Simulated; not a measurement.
# MnCuAs: crystal structure

MnCuAs in the tetragonal space group P4/nmm, with a = 3.681 Å and c = 6.410 Å. The picture shows the structure after relaxing cell and atoms with PBE.

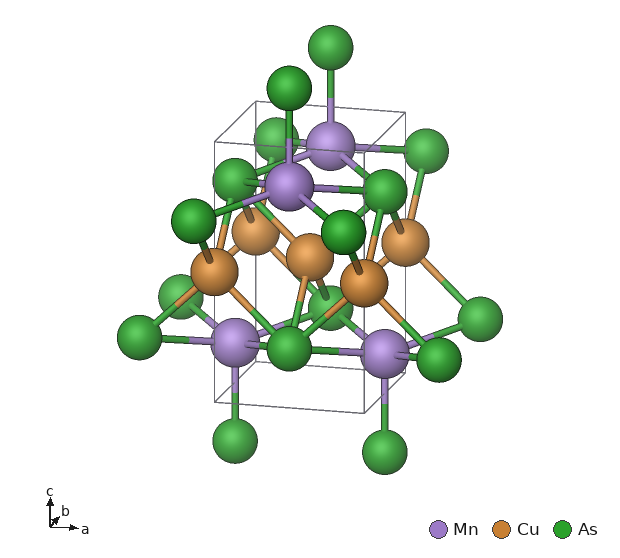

Thin lines mark the conventional cell. Atoms beyond the cell are drawn where they complete the neighbours of those inside.

**How many As atoms surround each Mn, and how are they arranged?** Five As, at the corners of a distorted square pyramid, one at 2.42 Å and four at 2.65 Å.

**How many As atoms surround each Cu, and how far away?** Four As, 2.54 Å away.

Run time: 2.9 min on 4 threads of Arm Neoverse V1, shared host (cell relaxation, PBE, spin-polarised, MnCuAs, 6 atoms, k-mesh 8×8×6, cutoff 420 eV).
